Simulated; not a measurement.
**CCl4: vertical energies of changing the electron count, by script**

What does it cost to change the electron count of CCl4? Aim: vertical energies of changing the electron count, for CCl4, run from a script.

Program: an electronic-structure code through its Python package. Level of theory: B3LYP+D4/def2-SVPD. These are calculated values, not measurements.

**What is known from experiment.**

Q: Where does the vapour absorb in the ultraviolet?

A: Synchrotron photoabsorption at room temperature, with a resolution of a few meV, finds a weak lowest band at 6.156 eV, which the source links to Jahn–Teller distortion of the first excited state [1]. Stronger maxima follow at 7.06 and 8.93 eV, both assigned to valence transitions, although the second may also contain a 4s Rydberg contribution [1]. Earlier absorption spectra quoted there place the 7.06 eV maximum about 0.02 eV lower or higher [1]. The bands at 9.343 and 9.652 eV are of mixed valence and Rydberg character, the latter being the strongest, and a Rydberg band lies at 10.26 eV [1].

Q: What do the core-level spectra show?

A: Soft X-ray absorption of the gas gives chlorine L₃ peaks at 200.35 eV (2p₃/₂ → 7a₁*), 203.15 eV (2p₃/₂ → 8t₂*) and 203.98 eV (Rydberg), and a carbon K-edge peak at 290.91 eV (1s → 8t₂*) [3]. These are fitted components, assigned with the help of earlier literature [3]. The L₂ partners lie 1.6 eV higher [3], so a calculation without spin–orbit coupling should fall roughly 0.5 eV above the L₃ positions.

Q: What are the vibrational frequencies and the rotational constant?

A: Values quoted from earlier experiments are 218.0 cm⁻¹ for the e bend (ν₂), 309.7 cm⁻¹ for the t₂ bend (ν₄), 456.6 cm⁻¹ for the symmetric stretch (ν₁) and 790.6 cm⁻¹ for the asymmetric stretch (ν₃) [3]. Anharmonicity lowers such fundamentals below the harmonic frequencies, but ν₃ is also pushed upwards by Fermi resonance with ν₁ + ν₄, so it is a poor test of a harmonic calculation. The rotational constant, also quoted, is 0.057 cm⁻¹ [3].

Q: What is known of ionisation and positron binding?

A: The second ionisation energy, for removal of a 7t₂ electron, is 12.27 eV; this is an adiabatic value quoted from earlier photoelectron data [1]. Resonant annihilation in the gas gives a positron binding energy of 55 ± 10 meV, the wide error bar reflecting additional uncertainties in the measurement [2].

Sources

[1] "Symmetry Breaking in the Lowest-Lying Excited-State of CCl4: Valence Shell Spectroscopy in the 5.0–10.8 eV Photon Energy Range" (2024, doi:10.3390/molecules29235619)
[2] "Effect of chlorination on positron binding to hydrocarbons: experiment and theory" (2021, arXiv:2104.05338)
[3] "Measurement of Coherent Vibrational Dynamics with X-ray Transient Absorption Spectroscopy Simultaneously at the Carbon K- and Chlorine L$_{2,3}$- Edges" (2024, arXiv:2405.05437)

The runs below aren't set against these values.

**1. The structure**

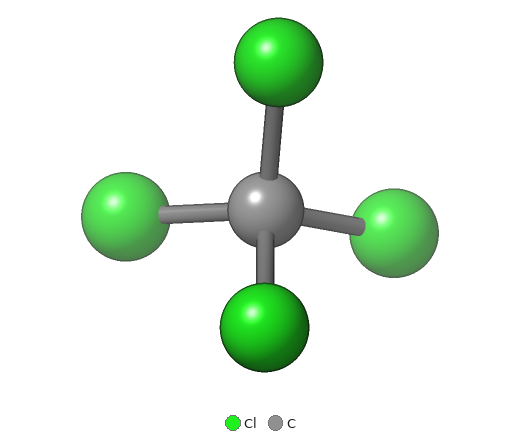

The structure that the script starts from, seen from a chosen angle (chlorine green, carbon grey).

The script holds or builds the structure itself.

**2. The script**

Contents of ip.py:

```python
"""Vertical ionisation energy and electron affinity of CCl4."""

import dft as az
from rdkit import Chem
from rdkit.Chem import AllChem


def single_point(molecule, charge=0, unpaired=0):
    calc = molecule.calculation().basis(gaussian="def2-SVPD").functional("b3lyp", dispersion="d4")
    if charge:
        calc = calc.charge(charge)
    if unpaired:
        calc = calc.spin("collinear", total=unpaired)
    return calc.run().report["free_energy_ev"]


def main() -> None:
    # a force-field geometry from the SMILES
    rd = Chem.AddHs(Chem.MolFromSmiles("ClC(Cl)(Cl)Cl"))
    AllChem.EmbedMolecule(rd, randomSeed=10)
    AllChem.UFFOptimizeMolecule(rd)
    mol = az.Crystal.molecule()
    for atom, xyz in zip(rd.GetAtoms(), rd.GetConformer().GetPositions()):
        mol = mol.atom(atom.GetSymbol(), xyz.round(5).tolist())

    # total-energy differences at one geometry
    parent = single_point(mol, 0, 0)
    cation = single_point(mol, 1, 1)
    print(f"E(N)   = {parent:.5f} eV")
    print(f"E(N-1) = {cation:.5f} eV  (1 unpaired)")
    print(f"vertical ionisation energy {cation - parent:.3f} eV")
    anion = single_point(mol, -1, 1)
    print(f"E(N+1) = {anion:.5f} eV  (1 unpaired)")
    print(f"vertical electron affinity {parent - anion:.3f} eV" + ("" if anion < parent else " (unbound in this basis)"))
    print(f"fundamental gap IP - EA = {cation + anion - 2 * parent:.3f} eV")


if __name__ == "__main__":
    main()
```

**3. The calls as engine input**

The engine receives this input (first run):

```yaml
crystal:
  periodic: [false, false, false]
  atoms:
    - { symbol: Cl, position_ang: [1.43836, -1.04516, 0.00187] }
    - { symbol: C, position_ang: [0.0, -0.0, -0.0] }
    - { symbol: Cl, position_ang: [0.50179, 1.6985, -0.15661] }
    - { symbol: Cl, position_ang: [-1.04826, -0.43685, -1.36805] }
    - { symbol: Cl, position_ang: [-0.89189, -0.21649, 1.52279] }
basis:
  gaussian:
    orbitals: def2-SVPD
hamiltonian:
  xc: b3lyp
  dispersion: d4
```

**4. Launch**

Command:

```console
$ python ip.py
```

The log of the run:

```text
E(N)   = -51112.79592 eV
E(N-1) = -51101.62009 eV  (1 unpaired)
vertical ionisation energy 11.176 eV
E(N+1) = -51112.91612 eV  (1 unpaired)
vertical electron affinity 0.120 eV
fundamental gap IP - EA = 11.056 eV
```

Wall time 41 s (1 thread of Intel Xeon 6975P-C (Granite Rapids), shared host); peak memory 0.61 GiB.

**5. What changed from run to run**

The engine's inputs for the other runs:

Run 2, against run 1:

```diff
@@ -14,0 +15,4 @@
+magnetization:
+  spin_polarized: true
+  initial_magnetization: 1.0
+total_charge: 1.0
```

Run 3, against run 1:

```diff
@@ -14,0 +15,4 @@
+magnetization:
+  spin_polarized: true
+  initial_magnetization: 1.0
+total_charge: -1.0
```

Lines on the test bed's own set-up are left out of the output.

**6. What each run gave**

The 3 runs, in the order started:

```csv
run,system,unpaired or total moment,energy (eV),<S²>,SCF cycles,CPU time (s)
1,CCl4,not set,-51112.7959,0.00,15,2.5
2,"CCl4, charge +1",1,-51101.6201,0.75,110,33
3,"CCl4, charge -1",1,-51112.9161,0.75,16,5.3
```

Totals carry meaning only in balanced differences at one level of theory.

**7. Outcome**

```
                  quantity      value
vertical ionisation energy  11.176 eV
vertical electron affinity   0.120 eV
             runs compared          3
```

In words: The ionisation energy is a difference of two total energies at the neutral geometry. The anion lies below the neutral molecule at this geometry. At this unrelaxed geometry removing an electron costs 11.18 eV and adding one releases 0.12 eV. What to keep in mind:
- The geometry is a force-field or estimated start, not a minimum of this method, and the basis set is short of its limit. All parts are taken at fixed geometry, without zero-point energy. At an unrelaxed start these energies can be a whole eV from those at the minimum, and a small affinity can change sign.
- b3lyp holds the VWN-RPA fit, as in Gaussian; the form of ORCA and Turbomole is b3lyp5.
